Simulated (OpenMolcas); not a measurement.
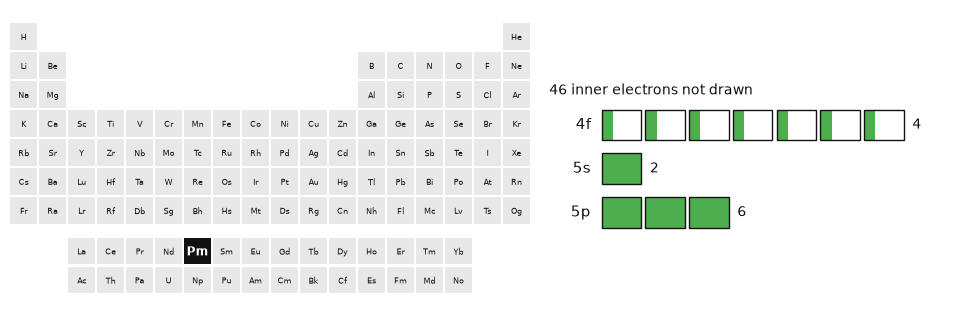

Left, the place of promethium in the periodic table; right, the outer shells of the leading configuration of the lowest level: a box for each of the 2l + 1 orbitals, shaded by the share of the shell that is filled, with the electron count at the right.

Pm³⁺: multiconfigurational calculation (part 1 of 2)

Pm³⁺, among 6 point charges of −1 e at 2.49 Å, octahedron (Oh), whose field is part of the energies. Computed at this level: state-averaged CASSCF, active space 4 electrons in the shell 4f, basis ANO-RCC-VDZP, DKH2 scalar Hamiltonian, spin-orbit coupling by RASSI with atomic mean-field integrals (OpenMolcas).

**The input**
```
&GATEWAY
Coord
1

Pm 0.0 0.0 0.0
Basis=ANO-RCC-VDZP
Group=XYZ
NoMove
AngMom=0.0 0.0 0.0
AMFI
XField
3 Angstrom 0
2.490000 0.000000 0.000000 -1.000000
0.000000 2.490000 0.000000 -1.000000
0.000000 0.000000 2.490000 -1.000000
&SEWARD
&RASSCF
FileOrb=start.orb
Symmetry=1
Spin=5
nActEl=4 0 0
Inactive=15 12
Ras2=0 7
CIRoot=35 35 1
SDav=35
CIMx=300
Iter=120 100
PrWF=0.3
OrbListing=Nothing
MaxOrb=0
>>> COPY $Project.JobIph JOB001
&RASSCF
FileOrb=start.orb
Symmetry=1
Spin=3
nActEl=4 0 0
Inactive=15 12
Ras2=0 7
CIRoot=162 162 1
SDav=210
CIMx=300
Iter=120 100
PrWF=0.3
OrbListing=Nothing
MaxOrb=0
CIOnly
>>> COPY $Project.JobIph JOB002
&RASSCF
FileOrb=start.orb
Symmetry=1
Spin=1
nActEl=4 0 0
Inactive=15 12
Ras2=0 7
CIRoot=162 162 1
SDav=196
CIMx=300
Iter=120 100
PrWF=0.3
OrbListing=Nothing
MaxOrb=0
CIOnly
>>> COPY $Project.JobIph JOB003
&RASSI
NrOfJobIphs=3 32 106 31
1 2 3 4 5 6 7 8 9 10 11 12 13 14 15 16 17 18 19 20 21 22 23 24 25 26 27
28 29 30 31 32
1 2 3 4 5 6 7 8 9 10 11 12 13 14 15 16 17 18 19 20 21 22 23 24 25 26 27
28 29 30 31 32 33 34 35 36 37 38 39 40 41 42 43 44 45 46 47 48 49 50 51
52 53 54 55 56 57 58 59 60 61 62 63 64 65 66 67 68 69 70 71 72 73 74 75
76 77 78 79 80 81 82 83 84 85 86 87 88 89 90 91 92 93 94 95 96 97 98 99
100 101 102 103 104 105 106
1 2 3 4 5 6 7 8 9 10 11 12 13 14 15 16 17 18 19 20 21 22 23 24 25 26 27
28 29 30 31
IphNames
JOB001
JOB002
JOB003
EJob
SpinOrbit
DIPRint=1.0
SOCoupling=1000.0
Subsets=2
Property=9
'ANGMOM' 1 'ANGMOM' 2 'ANGMOM' 3 'MLTPL  1' 1 'MLTPL  1' 2 'MLTPL  1' 3
'AMFI' 1 'AMFI' 2 'AMFI' 3
SOProperty=3
'ANGMOM' 1 'ANGMOM' 2 'ANGMOM' 3
```

The file start.orb holds starting orbitals from an earlier step. A driver script formed the levels outside the program, from RASSI's spin-orbit matrix and the active-space energies, averaged over the components of each term or state.

Launched with:
```bash
OMP_NUM_THREADS=1 MOLCAS_MEM=2252 MOLCAS_PROJECT=a pymolcas a.inp > a.log  # once for each step of the input, in one work folder
```

**Log (extracts)**
```
--- SEWARD ---
Basis set label: PM.ANO-RCC...7S6P4D2F1G.

      Electronic valence basis set:
      ------------------
      Associated Effective Charge  61.000000 au
      Associated Actual Charge     61.000000 au
      Nuclear Model: Point charge

      Shell  nPrim  nBasis  Cartesian Spherical Contaminant
         s      25       7        X
         p      22       6        X
         d      15       4                 X
         f      11       2                 X
         g       4       1                 X
                  Relativistic Douglas-Kroll-Hess integrals:
                    - DKH order of Hamiltonian: 2
                    - DKH order of Properties : 0
                  Atomic mean-field integrals
--- RASSCF ---
Wave function specifications:
      -----------------------------

      Number of closed shell electrons          54
      Number of electrons in active shells       4
      Max number of holes in RAS1 space          0
      Max nr of electrons in RAS3 space          0
      Number of inactive orbitals               27
      Number of active orbitals                  7
      Number of secondary orbitals              34
      Spin quantum number                      2.0
      State symmetry                             1
Orbital specifications:
      -----------------------

      Symmetry species                           1   2
                                                ag  au
      Frozen orbitals                            0   0
      Inactive orbitals                         15  12
      Active orbitals                            0   7
      RAS1 orbitals                              0   0
      RAS2 orbitals                              0   7
      RAS3 orbitals                              0   0
      Secondary orbitals                        21  13
      Deleted orbitals                           0   0
      Number of basis functions                 36  32
      Number of CSFs                            35
      Number of root(s) required                35
      Iter CI   SX   CI       RASSCF       Energy    max ROT     max BLB   max BLB  Level Ln srch  Step   QN
          iter iter root      energy       change     param      element    value   shift minimum  type update
 Nr of preliminary CI iterations:   1
      Total energies have been shifted. Add               -10000.00 au
        1   1    7    0   -14.50973850    0.00E+00  -1.05E-01*  10  23 2 -2.85E-01*  0.04   0.00    SX    NO
        2   1    8    0   -14.62226687   -1.13E-01* -6.37E-02   13  21 1 -1.30E-01*  0.45   0.00    SX    NO
        3   1    7    0   -14.64846246   -2.62E-02*  2.64E-02   14  22 1  5.61E-02*  0.26   0.00    SX    NO
        4   1    7    0   -14.65262950   -4.17E-03*  1.50E-02   10  18 1 -2.84E-02*  0.35   0.00    SX    NO
        5   1    7    0   -14.65386508   -1.24E-03*  4.73E-03   12  20 1  1.47E-02*  0.30   0.67    QN   YES
        6   1    6    0   -14.65427418   -4.09E-04* -2.78E-04   10  20 2  3.81E-04*  0.32   1.01    QN   YES
        7   1    5    0   -14.65427450   -3.19E-07* -1.30E-04   12  22 2  9.83E-05   0.32   1.01    QN   YES
        8   1    5    0   -14.65427453   -3.71E-08*  2.52E-05    9  25 2 -3.91E-05   0.32   0.90    QN   YES
        9   1    4    0   -14.65427454   -3.03E-09   4.31E-06   12  16 2  7.23E-06   0.32   1.13    QN   YES
      Convergence after  9 iterations
       10   1    4    0   -14.65427454   -1.42E-10   4.31E-06   12  16 2  2.13E-06   0.32   1.13    QN   YES
      Natural orbitals and occupation numbers for root  1
      sym 2:   0.568353   0.796307   0.499544   0.499545   0.568353   0.499544   0.568353
      Natural orbitals and occupation numbers for root  2
      sym 2:   0.572468   0.380563   0.941083   0.180051   0.474116   0.628279   0.823440
      Natural orbitals and occupation numbers for root  3
      sym 2:   0.439628   0.804931   0.199107   0.972817   0.685877   0.321420   0.576220
::    RASSCF root number  1 Total energy: -10014.72386109
::    RASSCF root number  2 Total energy: -10014.72376743
::    RASSCF root number  3 Total energy: -10014.72376743
::    RASSCF root number  4 Total energy: -10014.72376743
::    RASSCF root number  5 Total energy: -10014.72369428
::    RASSCF root number  6 Total energy: -10014.72369428
::    RASSCF root number  7 Total energy: -10014.72369428
::    RASSCF root number  8 Total energy: -10014.72312760
::    RASSCF root number  9 Total energy: -10014.72312488
::    RASSCF root number 10 Total energy: -10014.72312488
::    RASSCF root number 11 Total energy: -10014.72312488
::    RASSCF root number 12 Total energy: -10014.72312374
::    RASSCF root number 13 Total energy: -10014.72312374
::    RASSCF root number 14 Total energy: -10014.65491985
::    RASSCF root number 15 Total energy: -10014.65442010
::    RASSCF root number 16 Total energy: -10014.65442010
::    RASSCF root number 17 Total energy: -10014.65442010
::    RASSCF root number 18 Total energy: -10014.65430020
::    RASSCF root number 19 Total energy: -10014.65391358
::    RASSCF root number 20 Total energy: -10014.65391358
::    RASSCF root number 21 Total energy: -10014.65391358
::    RASSCF root number 22 Total energy: -10014.61556054
::    RASSCF root number 23 Total energy: -10014.61512598
::    RASSCF root number 24 Total energy: -10014.61512598
::    RASSCF root number 25 Total energy: -10014.61512598
::    RASSCF root number 26 Total energy: -10014.61479994
::    RASSCF root number 27 Total energy: -10014.61479994
::    RASSCF root number 28 Total energy: -10014.61402505
::    RASSCF root number 29 Total energy: -10014.61402505
::    RASSCF root number 30 Total energy: -10014.61402505
--- RASSCF ---
Wave function specifications:
      -----------------------------

      Number of closed shell electrons          54
      Number of electrons in active shells       4
      Max number of holes in RAS1 space          0
      Max nr of electrons in RAS3 space          0
      Number of inactive orbitals               27
      Number of active orbitals                  7
      Number of secondary orbitals              34
      Spin quantum number                      1.0
      State symmetry                             1
Orbital specifications:
      -----------------------

      Symmetry species                           1   2
                                                ag  au
      Frozen orbitals                            0   0
      Inactive orbitals                         15  12
      Active orbitals                            0   7
      RAS1 orbitals                              0   0
      RAS2 orbitals                              0   7
      RAS3 orbitals                              0   0
      Secondary orbitals                        21  13
      Deleted orbitals                           0   0
      Number of basis functions                 36  32
      Number of CSFs                           210
      Number of root(s) required               162
      Iter CI   SX   CI       RASSCF       Energy    max ROT     max BLB   max BLB  Level Ln srch  Step   QN
          iter iter root      energy       change     param      element    value   shift minimum  type update
 Nr of preliminary CI iterations:   1
        1   1    0    0-10014.56010728    0.00E+00   0.00E+00   17  30 2 -6.40E-03*  0.00   0.00    SX    NO
      Natural orbitals and occupation numbers for root  1
      sym 2:   0.545938   0.582696   0.592339   0.554644   0.587373   0.565221   0.571790
      Natural orbitals and occupation numbers for root  2
      sym 2:   0.558416   0.584493   0.547363   0.582694   0.589245   0.564599   0.573189
      Natural orbitals and occupation numbers for root  3
      sym 2:   0.597454   0.596657   0.546524   0.555335   0.567477   0.553862   0.582691
::    RASSCF root number  1 Total energy: -10014.64100426
::    RASSCF root number  2 Total energy: -10014.64100426
::    RASSCF root number  3 Total energy: -10014.64100426
::    RASSCF root number  4 Total energy: -10014.64098819
::    RASSCF root number  5 Total energy: -10014.64098819
::    RASSCF root number  6 Total energy: -10014.64098819
::    RASSCF root number  7 Total energy: -10014.64089259
::    RASSCF root number  8 Total energy: -10014.64085170
::    RASSCF root number  9 Total energy: -10014.64085170
::    RASSCF root number 10 Total energy: -10014.64085170
::    RASSCF root number 11 Total energy: -10014.64083213
::    RASSCF root number 12 Total energy: -10014.64083213
::    RASSCF root number 13 Total energy: -10014.64080688
::    RASSCF root number 14 Total energy: -10014.64080688
::    RASSCF root number 15 Total energy: -10014.64080688
::    RASSCF root number 16 Total energy: -10014.61843538
::    RASSCF root number 17 Total energy: -10014.61843538
::    RASSCF root number 18 Total energy: -10014.61843538
::    RASSCF root number 19 Total energy: -10014.61832502
::    RASSCF root number 20 Total energy: -10014.61832502
::    RASSCF root number 21 Total energy: -10014.61761144
::    RASSCF root number 22 Total energy: -10014.61761144
::    RASSCF root number 23 Total energy: -10014.61761144
::    RASSCF root number 24 Total energy: -10014.61737370
::    RASSCF root number 25 Total energy: -10014.61737370
::    RASSCF root number 26 Total energy: -10014.61737370
::    RASSCF root number 27 Total energy: -10014.60958245
::    RASSCF root number 28 Total energy: -10014.60958245
::    RASSCF root number 29 Total energy: -10014.60958245
::    RASSCF root number 30 Total energy: -10014.60927913
--- RASSCF ---
Wave function specifications:
      -----------------------------

      Number of closed shell electrons          54
      Number of electrons in active shells       4
      Max number of holes in RAS1 space          0
      Max nr of electrons in RAS3 space          0
      Number of inactive orbitals               27
      Number of active orbitals                  7
      Number of secondary orbitals              34
      Spin quantum number                      0.0
      State symmetry                             1
Orbital specifications:
      -----------------------

      Symmetry species                           1   2
                                                ag  au
      Frozen orbitals                            0   0
      Inactive orbitals                         15  12
      Active orbitals                            0   7
      RAS1 orbitals                              0   0
      RAS2 orbitals                              0   7
      RAS3 orbitals                              0   0
      Secondary orbitals                        21  13
      Deleted orbitals                           0   0
      Number of basis functions                 36  32
      Number of CSFs                           196
      Number of root(s) required               162
      Iter CI   SX   CI       RASSCF       Energy    max ROT     max BLB   max BLB  Level Ln srch  Step   QN
          iter iter root      energy       change     param      element    value   shift minimum  type update
 Nr of preliminary CI iterations:   1
        1   1    0    0-10014.49029018    0.00E+00   0.00E+00   17  30 2 -1.10E-02*  0.00   0.00    SX    NO
      Natural orbitals and occupation numbers for root  1
      sym 2:   0.555110   0.329238   0.836381   0.255139   0.835822   0.553942   0.634369
      Natural orbitals and occupation numbers for root  2
      sym 2:   0.676111   0.329238   0.347440   0.881556   0.708244   0.708981   0.348430
      Natural orbitals and occupation numbers for root  3
      sym 2:   0.525362   0.308436   0.842507   0.244185   0.832593   0.677237   0.569680
::    RASSCF root number  1 Total energy: -10014.59050485
::    RASSCF root number  2 Total energy: -10014.59050485
::    RASSCF root number  3 Total energy: -10014.59049983
::    RASSCF root number  4 Total energy: -10014.59049983
::    RASSCF root number  5 Total energy: -10014.59049983
::    RASSCF root number  6 Total energy: -10014.59049034
::    RASSCF root number  7 Total energy: -10014.59049034
::    RASSCF root number  8 Total energy: -10014.59049034
::    RASSCF root number  9 Total energy: -10014.59038950
::    RASSCF root number 10 Total energy: -10014.59038950
::    RASSCF root number 11 Total energy: -10014.59038343
::    RASSCF root number 12 Total energy: -10014.59038343
::    RASSCF root number 13 Total energy: -10014.59038343
::    RASSCF root number 14 Total energy: -10014.59037949
::    RASSCF root number 15 Total energy: -10014.59035643
::    RASSCF root number 16 Total energy: -10014.59035643
::    RASSCF root number 17 Total energy: -10014.59035643
::    RASSCF root number 18 Total energy: -10014.57551825
::    RASSCF root number 19 Total energy: -10014.57551825
::    RASSCF root number 20 Total energy: -10014.57531796
::    RASSCF root number 21 Total energy: -10014.57531796
::    RASSCF root number 22 Total energy: -10014.57531796
::    RASSCF root number 23 Total energy: -10014.56475917
::    RASSCF root number 24 Total energy: -10014.56475917
::    RASSCF root number 25 Total energy: -10014.56475917
::    RASSCF root number 26 Total energy: -10014.56366908
::    RASSCF root number 27 Total energy: -10014.56366908
::    RASSCF root number 28 Total energy: -10014.56327127
::    RASSCF root number 29 Total energy: -10014.56327127
::    RASSCF root number 30 Total energy: -10014.56327127
```

(Continued in part 2.) Outcome of the run: converged.

A run of the OpenMolcas calculation behind this needed 1.8 min of wall time on one thread of Arm Neoverse N1. The host was shared with other jobs.
